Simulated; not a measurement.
# Cd seen along its three axes

Cd (space group P6₃/mmc, No. 194), with a = 2.891 Å and c = 5.559 Å. This is the relaxed structure, by LDA.

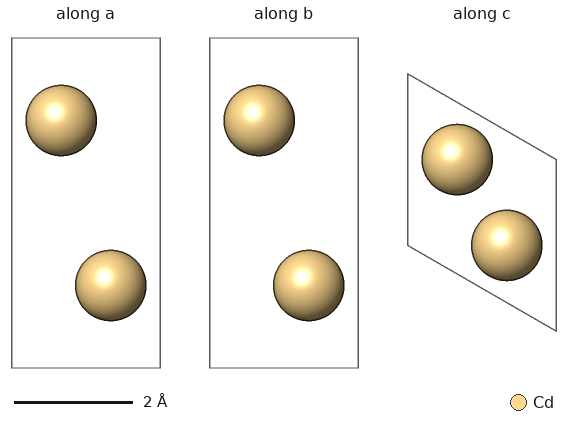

Down c the outline of the cell is a rhombus with angles of 60° and 120°, 2.89 Å on a side. The other two views show the cell's height c = 5.56 Å.

The run (cell relaxation, LDA, Cd, 2 atoms, k-mesh 15×15×7, cutoff 420 eV) took 32 s on 1 thread of Arm Neoverse V2, shared host.
